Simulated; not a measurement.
Run report: C2H6ClNOW, molecular dynamics (part 1 of 2)

The run: molecular dynamics of C2H6ClNOW, SMILES C[N]=[W]([CH3])(=[O])[Cl]. Method and program: RKS revPBE/def2-SVP.

The geometry comes from this level: PBE0-D4/def2-TZVP.

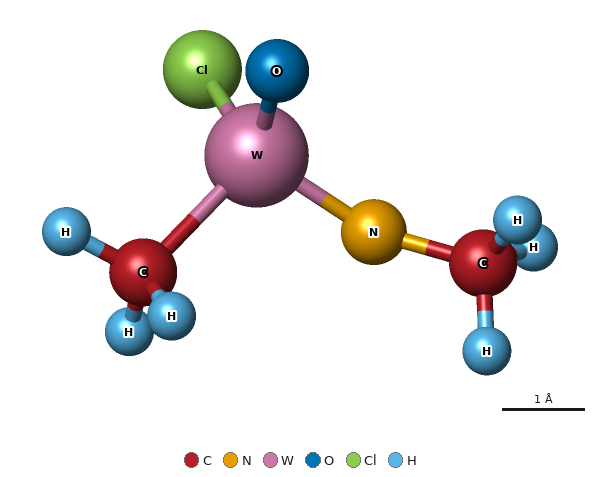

Figure 1. The starting structure (ball-and-stick view, seen at a tilt). Sticks mark near contacts.

Input
```yaml
crystal:
  periodic: [false, false, false]
  atoms:
    - {symbol: C, position_ang: [-2.053213, 0.646048, -0.666620]}
    - {symbol: N, position_ang: [-0.878351, 0.410947, 0.090919]}
    - {symbol: W, position_ang: [0.813238, 0.576486, 0.466582]}
    - {symbol: C, position_ang: [1.541589, -1.392494, 0.245605]}
    - {symbol: O, position_ang: [1.561908, 1.476592, -0.768085]}
    - {symbol: Cl, position_ang: [1.127105, 1.409851, 2.574580]}
    - {symbol: H, position_ang: [-2.503312, -0.308662, -0.957529]}
    - {symbol: H, position_ang: [-1.840779, 1.221539, -1.574401]}
    - {symbol: H, position_ang: [-2.788678, 1.191640, -0.066936]}
    - {symbol: H, position_ang: [1.340277, -1.803385, -0.745116]}
    - {symbol: H, position_ang: [2.623795, -1.394975, 0.412455]}
    - {symbol: H, position_ang: [1.056410, -2.033606, 0.988544]}
basis:
  gaussian: {orbitals: def2-SVP}
hamiltonian: {xc: {name: revPBE}}
md: {timestep: 2 fs, n_steps: 20, ensemble: nvt_nose_hoover, temperature: 1000, initial_velocities: maxwell_boltzmann, seed: 686}
```

Hardware: 4 threads of Arm Neoverse V2, 23 GiB of memory available, shared host.

Launch command:
```bash
dft run in.yaml --threads 4 --pin off --events-out ev --progress --plain --max-ram 11315MiB
```

The program's output
```
Functional definition: revPBE
  name "revPBE"
  cite "Zhang & Yang, Phys. Rev. Lett. 80, 890 (1998) doi:10.1103/PhysRevLett.80.890"
  cite "Perdew, Burke & Ernzerhof, Phys. Rev. Lett. 77, 3865 (1996) doi:10.1103/PhysRevLett.77.3865"
  parameter kappa = 1.245
  parameter beta = 0.06672455060314922
  exchange = pbe_x(kappa = kappa, mu = beta*pi^2/3)
  correlation = pbe_c(beta = beta)
1481 factors; their error is unknown
mean field evaluation 1: about -20027.1997 eV, gradient 1.1e2 eV
mean field evaluation 2: about -19775.7686 eV, gradient 3.1e2 eV
mean field evaluation 4: about -20046.8714 eV, gradient 4.8e1 eV
mean field evaluation 8: about -20051.2954 eV, gradient 1.9e0 eV
mean field evaluation 16: about -20051.2261 eV, gradient 5.6e-3 eV
mean field -20051.22611339 eV, -736.8689684579 hartree, gradient 2.1e-5 eV, S^2 0.000000; 0 other end points of the search recorded, 0 dependent functions left out
the calculation of the forces begins
reference -20051.22619441 eV, -736.8689714352 hartree; 32, 32 occupied and 104, 104 virtual orbitals, 1481 factors
md step     0: t =     0.00 fs  T =  1000.0 K  F+E_penalty+E_count = -20051.22611339 eV  E_kin = 1.292600 eV  conserved = -20049.93351340 eV  (33 SCF iters)
these checks for a lower state are left out or cut short: starts, cluster_reference, orbital_swaps, neighbouring_geometries, increment
1481 factors; their error is unknown
mean field -20050.70726998 eV, -736.8499013141 hartree, gradient 1.2e-5 eV, S^2 0.000000; 0 other end points of the search recorded, 0 dependent functions left out
[... from here on the field's lines of each further geometry are left out, up to the last ...]
md step     1: t =     2.00 fs  T =   729.8 K  F+E_penalty+E_count = -20050.70726998 eV  E_kin = 0.943368 eV  conserved = -20049.76392714 eV  (42 SCF iters)
md step     2: t =     4.00 fs  T =   482.2 K  F+E_penalty+E_count = -20050.36994382 eV  E_kin = 0.623301 eV  conserved = -20049.74684411 eV  (34 SCF iters)
md step     3: t =     6.00 fs  T =   645.2 K  F+E_penalty+E_count = -20050.66456231 eV  E_kin = 0.833931 eV  conserved = -20049.83129001 eV  (34 SCF iters)
md step     4: t =     8.00 fs  T =   432.0 K  F+E_penalty+E_count = -20050.33689827 eV  E_kin = 0.558416 eV  conserved = -20049.77978073 eV  (44 SCF iters)
md step     5: t =    10.00 fs  T =   579.5 K  F+E_penalty+E_count = -20050.62581627 eV  E_kin = 0.749034 eV  conserved = -20049.87897716 eV  (35 SCF iters)
md step     6: t =    12.00 fs  T =   741.2 K  F+E_penalty+E_count = -20050.77390351 eV  E_kin = 0.958017 eV  conserved = -20049.81953499 eV  (34 SCF iters)
md step     7: t =    14.00 fs  T =   543.2 K  F+E_penalty+E_count = -20050.47650355 eV  E_kin = 0.702155 eV  conserved = -20049.77960020 eV  (34 SCF iters)
md step     8: t =    16.00 fs  T =   645.3 K  F+E_penalty+E_count = -20050.62146258 eV  E_kin = 0.834158 eV  conserved = -20049.79431567 eV  (35 SCF iters)
md step     9: t =    18.00 fs  T =   706.0 K  F+E_penalty+E_count = -20050.79773254 eV  E_kin = 0.912551 eV  conserved = -20049.89444840 eV  (41 SCF iters)
md step    10: t =    20.00 fs  T =   520.0 K  F+E_penalty+E_count = -20050.32710146 eV  E_kin = 0.672124 eV  conserved = -20049.66649162 eV  (43 SCF iters)
md step    11: t =    22.00 fs  T =   724.2 K  F+E_penalty+E_count = -20050.73851108 eV  E_kin = 0.936136 eV  conserved = -20049.81647673 eV  (42 SCF iters)
md step    12: t =    24.00 fs  T =   501.9 K  F+E_penalty+E_count = -20050.37902719 eV  E_kin = 0.648706 eV  conserved = -20049.74717148 eV  (42 SCF iters)
md step    13: t =    26.00 fs  T =   466.3 K  F+E_penalty+E_count = -20050.30950098 eV  E_kin = 0.602772 eV  conserved = -20049.72600304 eV  (35 SCF iters)
md step    14: t =    28.00 fs  T =   674.6 K  F+E_penalty+E_count = -20050.66681844 eV  E_kin = 0.871990 eV  conserved = -20049.81728616 eV  (42 SCF iters)
md step    15: t =    30.00 fs  T =   552.3 K  F+E_penalty+E_count = -20050.37559850 eV  E_kin = 0.713839 eV  conserved = -20049.68787174 eV  (42 SCF iters)
md step    16: t =    32.00 fs  T =   646.4 K  F+E_penalty+E_count = -20050.68296375 eV  E_kin = 0.835546 eV  conserved = -20049.87739238 eV  (34 SCF iters)
md step    17: t =    34.00 fs  T =   533.5 K  F+E_penalty+E_count = -20050.45973058 eV  E_kin = 0.689614 eV  conserved = -20049.80413613 eV  (36 SCF iters)
md step    18: t =    36.00 fs  T =   384.8 K  F+E_penalty+E_count = -20050.23469283 eV  E_kin = 0.497443 eV  conserved = -20049.77465340 eV  (36 SCF iters)
md step    19: t =    38.00 fs  T =   470.0 K  F+E_penalty+E_count = -20050.37322527 eV  E_kin = 0.607469 eV  conserved = -20049.80660530 eV  (43 SCF iters)
the calculation of the forces begins
reference -20050.33274151 eV, -736.8361376470 hartree; 32, 32 occupied and 104, 104 virtual orbitals, 1481 factors
1481 factors; their error is unknown
mean field -20050.33266065 eV, -736.8361346752 hartree, gradient 2.2e-5 eV, S^2 0.000000; 1 other end points of the search recorded, 0 dependent functions left out
the calculation of the forces begins
reference -20050.33274151 eV, -736.8361376470 hartree; 32, 32 occupied and 104, 104 virtual orbitals, 1481 factors
md step    20: t =    40.00 fs  T =   423.6 K  F+E_penalty+E_count = -20050.33266065 eV  E_kin = 0.547573 eV  conserved = -20049.82980448 eV  (35 SCF iters)
```

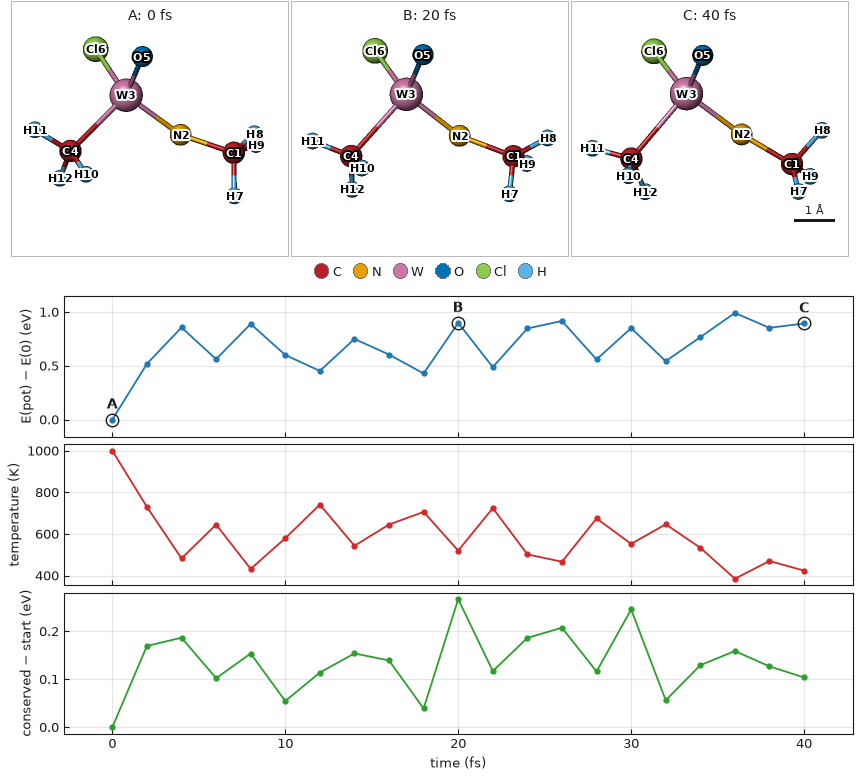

Figure 2. Frames of the molecular dynamics (ball-and-stick, seen at a tilt) above the curves, on which the letters mark them. The trajectory kept here has 21 frames over 40 fs. The temperature starts at 1000 K, ranges from 385 to 1000 K and averages 536 K over the second half. The potential energy ends 0.893 eV above its first value. The conserved quantity stays within 0.27 eV. After an unweighted best fit of the last frame on the first, the root-mean-square displacement is 0.47 Å.

```
Total energy: -20050.33274151 eV, -736.8361376470 hartree
Atom 0 at    -2.209859     0.402290    -0.565549 Å, force     1.499679     5.353052     0.567933 eV/Å
Atom 1 at    -0.894588     0.438001     0.089332 Å, force    -0.365178    -0.897687    -0.105655 eV/Å
Atom 2 at     0.847632     0.615389     0.434240 Å, force    -1.179290    -0.237922    -0.057350 eV/Å
Atom 3 at     1.323992    -1.516270     0.414984 Å, force    -2.949438     1.480348     2.658864 eV/Å
Atom 4 at     1.618899     1.518694    -0.847535 Å, force    -0.217641    -0.634223     0.532947 eV/Å
Atom 5 at     1.101038     1.328534     2.658430 Å, force     0.049436     0.046482    -0.431334 eV/Å
Atom 6 at    -2.311943    -0.192721    -1.414171 Å, force     0.096335    -2.279031    -1.664689 eV/Å
Atom 7 at    -2.199181     1.467701    -1.128128 Å, force    -0.483224    -1.513847     0.911331 eV/Å
Atom 8 at    -3.137780     0.445493     0.049929 Å, force     0.505695    -0.423672     0.387518 eV/Å
Atom 9 at     1.594054    -2.014919    -0.437388 Å, force     0.993852    -1.422561    -3.005535 eV/Å
Atom 10 at     2.022780    -1.729455     1.209489 Å, force     1.078979     0.006180     0.691269 eV/Å
Atom 11 at     0.344122    -2.003658     0.787353 Å, force     0.970794     0.522882    -0.485299 eV/Å
Dipole moment:    -0.453950    -0.406495    -0.079581 e Å
```

Trajectory as extended XYZ (Å, eV, eV/Å), 17 of the 21 frames kept, from step=0 to step=20
```
12
Properties=species:S:1:pos:R:3:forces:R:3 step=0 time_fs=0.0 energy=-20051.22611 temperature=1000.0
C    -2.0532    0.6460   -0.6666    0.1574  -0.0039   0.1057
N    -0.8784    0.4109    0.0909   -0.8417  -0.2168  -0.0688
W     0.8132    0.5765    0.4666    0.5687  -0.6133   0.9666
C     1.5416   -1.3925    0.2456   -0.1070   0.2444  -0.0062
O     1.5619    1.4766   -0.7681    0.6023   0.7948  -1.1651
Cl    1.1271    1.4099    2.5746    0.0795   0.2874   0.6755
H    -2.5033   -0.3087   -0.9575   -0.2854  -0.4910  -0.1817
H    -1.8408    1.2215   -1.5744    0.0499   0.3165  -0.5284
H    -2.7887    1.1916   -0.0669   -0.4477   0.2952   0.2843
H     1.3403   -1.8034   -0.7451   -0.0955  -0.2571  -0.5412
H     2.6238   -1.3950    0.4125    0.5668  -0.0066   0.0821
H     1.0564   -2.0336    0.9885   -0.2472  -0.3496   0.3773
12
Properties=species:S:1:pos:R:3:forces:R:3 step=1 time_fs=2.0 energy=-20050.70727 temperature=729.8
C    -2.0491    0.6299   -0.6458   -1.5175  -1.9085  -0.1491
N    -0.8748    0.4182    0.0801   -0.4277  -0.7003   0.8101
W     0.8135    0.5779    0.4658    0.9381  -0.0624   0.1952
C     1.5169   -1.3904    0.2772    2.1178  -0.6375  -3.3896
O     1.5708    1.4904   -0.7815    0.2196   0.2736  -0.4670
Cl    1.1253    1.4027    2.5734    0.0663   0.3186   0.7113
H    -2.5320   -0.4186   -1.0192    0.8782   2.0858   0.6429
H    -1.7411    1.2432   -1.4692   -0.3077   0.6845  -1.5829
H    -2.8109    1.1924   -0.0509    0.0038  -0.2535  -0.0610
H     1.3448   -1.8446   -0.8639    0.3669   1.0417   2.5747
H     2.6931   -1.4132    0.4401   -1.8987  -0.0300  -0.1187
H     0.9975   -2.0485    0.9512   -0.4390  -0.8121   0.8341
12
Properties=species:S:1:pos:R:3:forces:R:3 step=2 time_fs=4.0 energy=-20050.36994 temperature=482.2
C    -2.0498    0.6075   -0.6255   -1.4816  -0.5195  -1.7362
N    -0.8724    0.4236    0.0716    0.0534  -1.1095   1.5257
W     0.8140    0.5793    0.4650    1.2342   0.4329  -0.4762
C     1.4989   -1.3904    0.2979    1.7825  -1.7160  -3.0520
O     1.5802    1.5048   -0.7961   -0.1701  -0.2442   0.2048
Cl    1.1235    1.3959    2.5729    0.0574   0.3398   0.7287
H    -2.5272   -0.4486   -1.0562    1.0301   2.4086   0.8503
H    -1.6533    1.2911   -1.4247   -1.2566  -0.2708  -0.6795
H    -2.8329    1.1835   -0.0372    0.3434  -0.5806  -0.2765
H     1.3635   -1.8460   -0.8842    0.2675   1.1847   2.9267
H     2.6898   -1.4326    0.4631   -2.2041  -0.0281  -0.0374
H     0.9219   -2.0945    0.9457    0.3438   0.1026   0.0217
12
Properties=species:S:1:pos:R:3:forces:R:3 step=4 time_fs=8.0 energy=-20050.33690 temperature=432.0
C    -2.0623    0.5649   -0.6038    1.4723   5.1062  -0.9884
N    -0.8662    0.4246    0.0680    0.4031  -1.3285   1.7801
W     0.8159    0.5825    0.4630    1.6912   1.1901  -1.3173
C     1.4742   -1.4076    0.3149   -2.6112   0.2276   2.8909
O     1.5969    1.5308   -0.8223   -0.7785  -1.1131   1.2324
Cl    1.1202    1.3835    2.5744    0.0458   0.3392   0.7099
H    -2.4213   -0.2852   -1.0507   -1.1387  -2.8695  -1.4348
H    -1.6448    1.3295   -1.3876   -1.7230  -0.8623   0.0165
H    -2.8414    1.1028   -0.0359   -0.2338  -0.1059   0.3009
H     1.4198   -1.7335   -0.6440   -0.5274  -1.2443  -3.9892
H     2.4923   -1.4757    0.5192    2.6530  -0.1633   1.0940
H     0.8327   -2.1443    0.9175    0.7471   0.8238  -0.2949
12
Properties=species:S:1:pos:R:3:forces:R:3 step=5 time_fs=10.0 energy=-20050.62582 temperature=579.5
C    -2.0646    0.5627   -0.6000    0.9209   2.9519  -0.7423
N    -0.8615    0.4196    0.0736   -0.0523  -1.1116   1.3422
W     0.8173    0.5845    0.4617    2.0592   1.4215  -1.5250
C     1.4533   -1.4185    0.3302   -0.5381   1.1456   1.9270
O     1.6028    1.5403   -0.8315   -0.9483  -1.3817   1.5440
Cl    1.1186    1.3778    2.5763    0.0344   0.3312   0.6791
H    -2.4034   -0.2938   -1.0957   -0.7806  -2.1538  -0.8903
H    -1.7421    1.2973   -1.3685   -0.8851   0.1770  -0.7039
H    -2.8499    1.0492   -0.0263   -0.6186   0.0736   0.6393
H     1.4270   -1.7126   -0.6483   -0.2812  -1.0572  -3.5990
H     2.4841   -1.5046    0.5956    1.4940  -0.0553   0.7332
H     0.8347   -2.1206    0.8826   -0.4044  -0.3412   0.5958
```

Run time: the run behind this (12 atoms in its input) needed 48 s of wall time on 4 threads of Arm Neoverse V2. The machine was shared with other jobs. The program was a development build.
